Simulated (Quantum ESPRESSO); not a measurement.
# CuS2 (Villamaninite): parallel and opposed starts

Aim: find out which collinear order of CuS2 (Villamaninite) costs least.

Method: PBEsol; plane waves with GBRV 1.5 PBEsol potentials, no spin-orbit coupling, in Quantum ESPRESSO 7.5.

## Step 1: The starting structure

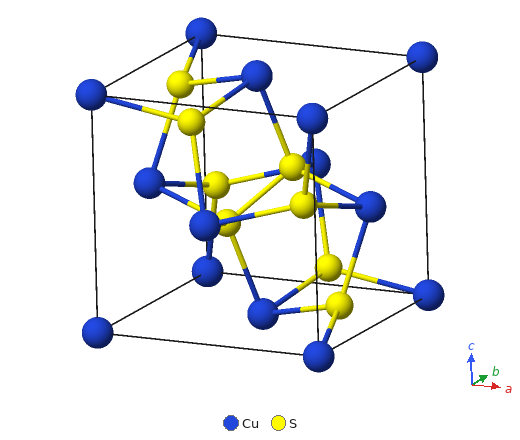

The starting structure, seen slightly off an axis (copper blue, sulfur yellow). Bonds to atoms that aren't drawn are left out. Some periodic images of atoms are drawn too.

As a file:

```cif
data_structure
_symmetry_space_group_name_H-M 'P 1'
_symmetry_Int_Tables_number 1
_cell_length_a 5.7891
_cell_length_b 5.7891
_cell_length_c 5.7891
_cell_angle_alpha 90.000
_cell_angle_beta 90.000
_cell_angle_gamma 90.000
_cell_volume 194.01
loop_
_atom_site_label
_atom_site_type_symbol
_atom_site_fract_x
_atom_site_fract_y
_atom_site_fract_z
_atom_site_occupancy
Cu1 Cu 0.00000 0.00000 0.00000 1
Cu2 Cu 0.50000 0.00000 0.50000 1
Cu3 Cu 0.50000 0.50000 0.00000 1
Cu4 Cu 0.00000 0.50000 0.50000 1
S5 S 0.39878 0.39878 0.39878 1
S6 S 0.10122 0.60122 0.89878 1
S7 S 0.89878 0.10122 0.60122 1
S8 S 0.60122 0.89878 0.10122 1
S9 S 0.60122 0.60122 0.60122 1
S10 S 0.89878 0.39878 0.10122 1
S11 S 0.10122 0.89878 0.39878 1
S12 S 0.39878 0.10122 0.89878 1
```

The cell comes from the Crystallography Open Database.

## Step 2: Start 1: ferro ++++

The signs are those of the starting moments on the seeded atoms, the atoms that are given a moment.

Input file pw.in:

```
&CONTROL
  calculation = 'scf'
  prefix = 'pwscf'
  outdir = './tmp'
  pseudo_dir = './pseudo'
  disk_io = 'nowf'
/
&SYSTEM
  ibrav = 0
  nat = 12
  ntyp = 2
  ecutwfc = 40
  ecutrho = 280
  nbnd = 81
  occupations = 'smearing'
  smearing = 'fd'
  degauss = 0.00367493
  nspin = 2
  starting_magnetization(1) = 0.0526
  starting_magnetization(2) = 0
/
&ELECTRONS
  conv_thr = 2.4d-08
  electron_maxstep = 150
  mixing_beta = 0.3
/
ATOMIC_SPECIES
Cu     63.5460 cu_pbesol_v1.2.uspp.F.UPF
S      32.0600 s_pbesol_v1.4.uspp.F.UPF
CELL_PARAMETERS angstrom
   5.7891000000    0.0000000000    0.0000000000
   0.0000000000    5.7891000000    0.0000000000
   0.0000000000    0.0000000000    5.7891000000
ATOMIC_POSITIONS crystal
Cu      0.0000000000    0.0000000000    0.0000000000
Cu      0.5000000000    0.0000000000    0.5000000000
Cu      0.5000000000    0.5000000000    0.0000000000
Cu      0.0000000000    0.5000000000    0.5000000000
S       0.3987800000    0.3987800000    0.3987800000
S       0.1012200000    0.6012200000    0.8987800000
S       0.8987800000    0.1012200000    0.6012200000
S       0.6012200000    0.8987800000    0.1012200000
S       0.6012200000    0.6012200000    0.6012200000
S       0.8987800000    0.3987800000    0.1012200000
S       0.1012200000    0.8987800000    0.3987800000
S       0.3987800000    0.1012200000    0.8987800000
K_POINTS automatic
4 4 4 0 0 0
```

Started as:

```sh
$ OMP_NUM_THREADS=1 mpirun -n 4 pw.x -nk 4 -in pw.in > pw.out
```

The log of the run:

```text
Program PWSCF v.7.5 starts

     Message from routine setup:
     using ibrav=0 with symmetry is DISCOURAGED, use correct ibrav instead

     K-points division:     npool     =       4
     Subspace diagonalization in iterative solution of the eigenvalue problem:

     G-vector sticks info
     --------------------
     sticks:   dense  smooth     PW     G-vecs:    dense   smooth      PW
     Sum        2669    1533    437               103383    44713    7075

     Using Slab Decomposition

     bravais-lattice index     =            0
     lattice parameter (alat)  =      10.9398  a.u.
     unit-cell volume          =    1309.2716 (a.u.)^3
     number of atoms/cell      =           12
     number of atomic types    =            2
     number of electrons       =       124.00
     number of Kohn-Sham states=           81
     kinetic-energy cutoff     =      40.0000  Ry
     charge density cutoff     =     280.0000  Ry
     scf convergence threshold =      2.4E-08
     mixing beta               =       0.3000
     number of iterations used =            8  plain     mixing
     Exchange-correlation= SLA  PW   PSX  PSC
                           (   1   4  10   8   0   0   0)

     celldm(1)=  10.939814  celldm(2)=   0.000000  celldm(3)=   0.000000
     celldm(4)=   0.000000  celldm(5)=   0.000000  celldm(6)=   0.000000

     crystal axes: (cart. coord. in units of alat)
               a(1) = (   1.000000   0.000000   0.000000 )
               a(2) = (   0.000000   1.000000   0.000000 )
               a(3) = (   0.000000   0.000000   1.000000 )

     reciprocal axes: (cart. coord. in units 2 pi/alat)
               b(1) = (  1.000000  0.000000  0.000000 )
               b(2) = (  0.000000  1.000000  0.000000 )
               b(3) = (  0.000000  0.000000  1.000000 )

     PseudoPot. # 1 for Cu read from file:
     cu_pbesol_v1.2.uspp.F.UPF
     Pseudo is Ultrasoft + core correction, Zval = 19.0
     Generated by new atomic code, or converted to UPF format
     Using radial grid of  867 points,  6 beta functions with:
                l(1) =   0
                l(2) =   0
                l(3) =   1
                l(4) =   1
                l(5) =   2
                l(6) =   2
     Q(r) pseudized with  8 coefficients,  rinner =    1.150   1.150   1.150
                                                       1.150   1.150

     PseudoPot. # 2 for S  read from file:
     s_pbesol_v1.4.uspp.F.UPF
     Pseudo is Ultrasoft + core correction, Zval =  6.0
     Generated by new atomic code, or converted to UPF format
     Using radial grid of  907 points,  6 beta functions with:
                l(1) =   0
                l(2) =   0
                l(3) =   1
                l(4) =   1
                l(5) =   2
                l(6) =   2
     Q(r) pseudized with  8 coefficients,  rinner =    1.300   1.300   1.300
                                                       1.300   1.300

     atomic species   valence    mass     pseudopotential
     Cu               19.00    63.54600     Cu( 1.00)
     S                 6.00    32.06000     S ( 1.00)

     Starting magnetic structure
     atomic species   magnetization
     Cu              0.053
     S               0.000

     24 Sym. Ops., with inversion, found (18 have fractional translation)

   Cartesian axes

     site n.     atom                  positions (alat units)
         1        Cu     tau(   1) = (   0.0000000   0.0000000   0.0000000  )
         2        Cu     tau(   2) = (   0.5000000   0.0000000   0.5000000  )
         3        Cu     tau(   3) = (   0.5000000   0.5000000   0.0000000  )
         4        Cu     tau(   4) = (   0.0000000   0.5000000   0.5000000  )
         5        S      tau(   5) = (   0.3987800   0.3987800   0.3987800  )
         6        S      tau(   6) = (   0.1012200   0.6012200   0.8987800  )
         7        S      tau(   7) = (   0.8987800   0.1012200   0.6012200  )
         8        S      tau(   8) = (   0.6012200   0.8987800   0.1012200  )
         9        S      tau(   9) = (   0.6012200   0.6012200   0.6012200  )
        10        S      tau(  10) = (   0.8987800   0.3987800   0.1012200  )
        11        S      tau(  11) = (   0.1012200   0.8987800   0.3987800  )
        12        S      tau(  12) = (   0.3987800   0.1012200   0.8987800  )

     number of k points=    11  Fermi-Dirac smearing, width (Ry)=  0.0037
                       cart. coord. in units 2pi/alat
        k(    1) = (   0.0000000   0.0000000   0.0000000), wk =   0.0156250
        k(    2) = (   0.0000000   0.0000000   0.2500000), wk =   0.0937500
        k(    3) = (   0.0000000   0.0000000  -0.5000000), wk =   0.0468750
        k(    4) = (   0.0000000   0.2500000   0.2500000), wk =   0.1875000
        k(    5) = (   0.0000000   0.2500000  -0.5000000), wk =   0.0937500
        [... 6 further k-points ...]

     Dense  grid:   103383 G-vectors     FFT dimensions: (  60,  60,  60)

     Smooth grid:    44713 G-vectors     FFT dimensions: (  48,  48,  48)

     Generating pointlists ...
     new r_m :   0.1748 (alat units)  1.9120 (a.u.) for type    1
     new r_m :   0.1446 (alat units)  1.5823 (a.u.) for type    2

     Initial potential from superposition of free atoms

     starting charge     119.9997, renormalised to     124.0000
     Starting wfcs are   84 randomized atomic wfcs

     Self-consistent Calculation

     iteration #  1     ecut=    40.00 Ry     beta= 0.30
     Davidson diagonalization with overlap
     ethr =  1.00E-02,  avg # of iterations =  5.2

     total energy              =   -1805.47217850 Ry
     estimated scf accuracy    <       2.71664739 Ry

     total magnetization       =     2.37 Bohr mag/cell
     absolute magnetization    =     2.58 Bohr mag/cell

     iteration #  2     ecut=    40.00 Ry     beta= 0.30
     Davidson diagonalization with overlap
     ethr =  2.19E-03,  avg # of iterations =  3.1

     total energy              =   -1806.15261021 Ry
     estimated scf accuracy    <       1.42883478 Ry

     total magnetization       =     0.55 Bohr mag/cell
     absolute magnetization    =     0.62 Bohr mag/cell

     iteration #  3     ecut=    40.00 Ry     beta= 0.30
     Davidson diagonalization with overlap
     ethr =  1.15E-03,  avg # of iterations =  1.5

     total energy              =   -1806.21557028 Ry
     estimated scf accuracy    <       0.18582012 Ry

     total magnetization       =     0.85 Bohr mag/cell
     absolute magnetization    =     0.94 Bohr mag/cell

     [... further iterations left out ...]

     iteration # 21     ecut=    40.00 Ry     beta= 0.30
     Davidson diagonalization with overlap
     ethr =  3.55E-10,  avg # of iterations =  3.8

     total energy              =   -1806.27833424 Ry
     estimated scf accuracy    <       0.00000033 Ry

     total magnetization       =     0.00 Bohr mag/cell
     absolute magnetization    =     0.00 Bohr mag/cell

     iteration # 22     ecut=    40.00 Ry     beta= 0.30
     Davidson diagonalization with overlap
     ethr =  2.67E-10,  avg # of iterations =  1.5

     total energy              =   -1806.27833413 Ry
     estimated scf accuracy    <       0.00000073 Ry

     total magnetization       =     0.00 Bohr mag/cell
     absolute magnetization    =     0.00 Bohr mag/cell

     iteration # 23     ecut=    40.00 Ry     beta= 0.30
     Davidson diagonalization with overlap
     ethr =  2.67E-10,  avg # of iterations =  1.6

     total energy              =   -1806.27833414 Ry
     estimated scf accuracy    <       0.00000011 Ry

     total magnetization       =    -0.00 Bohr mag/cell
     absolute magnetization    =     0.00 Bohr mag/cell

     iteration # 24     ecut=    40.00 Ry     beta= 0.30
     Davidson diagonalization with overlap
     ethr =  9.09E-11,  avg # of iterations =  2.0

     Magnetic moment per site  (integrated on atomic sphere of radius R)
     atom   1 (R=0.175)  charge= 17.5124  magn= -0.0000
     atom   2 (R=0.175)  charge= 17.5124  magn= -0.0000
     atom   3 (R=0.175)  charge= 17.5124  magn= -0.0000
     atom   4 (R=0.175)  charge= 17.5124  magn= -0.0000
     atom   5 (R=0.145)  charge=  2.9496  magn=  0.0000
     atom   6 (R=0.145)  charge=  2.9496  magn=  0.0000
     atom   7 (R=0.145)  charge=  2.9496  magn=  0.0000
     atom   8 (R=0.145)  charge=  2.9496  magn=  0.0000
     atom   9 (R=0.145)  charge=  2.9496  magn=  0.0000
     atom  10 (R=0.145)  charge=  2.9496  magn=  0.0000
     atom  11 (R=0.145)  charge=  2.9496  magn=  0.0000
     atom  12 (R=0.145)  charge=  2.9496  magn=  0.0000

     End of self-consistent calculation

     [... lines left out ...]
     the Fermi energy is     9.5063 ev

!    total energy              =   -1806.27833415 Ry
     estimated scf accuracy    <          8.1E-10 Ry
     smearing contrib. (-TS)   =      -0.00323194 Ry
     internal energy E=F+TS    =   -1806.27510221 Ry

     The total energy is F=E-TS. E is the sum of the following terms:
     one-electron contribution =   -1486.93558574 Ry
     hartree contribution      =     799.36910155 Ry
     xc contribution           =    -220.39762353 Ry
     ewald contribution        =    -898.31099448 Ry

     total magnetization       =     0.00 Bohr mag/cell
     absolute magnetization    =     0.00 Bohr mag/cell

     convergence has been achieved in  24 iterations

=------------------------------------------------------------------------------=
   JOB DONE.
=------------------------------------------------------------------------------=
```

Elapsed: 3.1 min, on 4 MPI ranks of Arm Neoverse V1, shared host; peak memory 0.95 GiB.

The spin moment in the atom's sphere vanishes on all atoms.

This step gave:

```yaml
smearing_term_ts: 0.04397 eV
magnetization: 0 μB
absolute_magnetization: 0 μB
final_state: non-magnetic
```

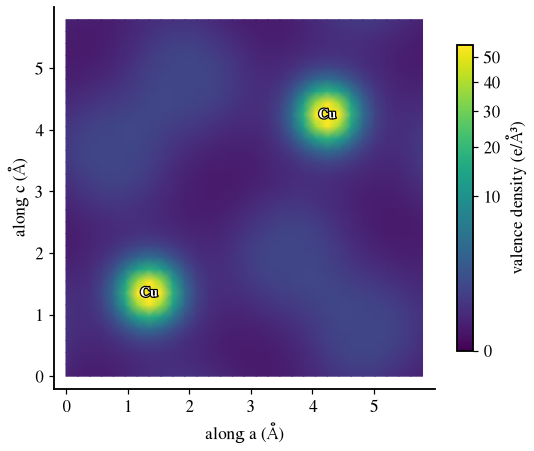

Valence density in the ac plane at fractional y = 0.000, with atoms of Cu within 0.2 Å of it. It is the smooth field of the valence electrons, not physical close to the nuclei. The map starts off the cell's origin, so that atoms lie inside it. The colour scale is stretched toward low values.

(Continued in part 2 of 2.)

[Logs and program files are shortened in this print: banners, set-up blocks, solver, clock and traceback lines can be left out without a mark of their own.]

[Logs are printed without paths, hosts, clocks, repeated set-up lines and the standing remarks that a program may print on its own settings, such as how far it seeks lower states.]

[Hosts, paths, dates, database ids (printed as entryN), source tags and the programs' standing remarks are cut or masked in the printed files.]

[Where a cell is said to come from a database of computed structures, the database is the Materials Project.]
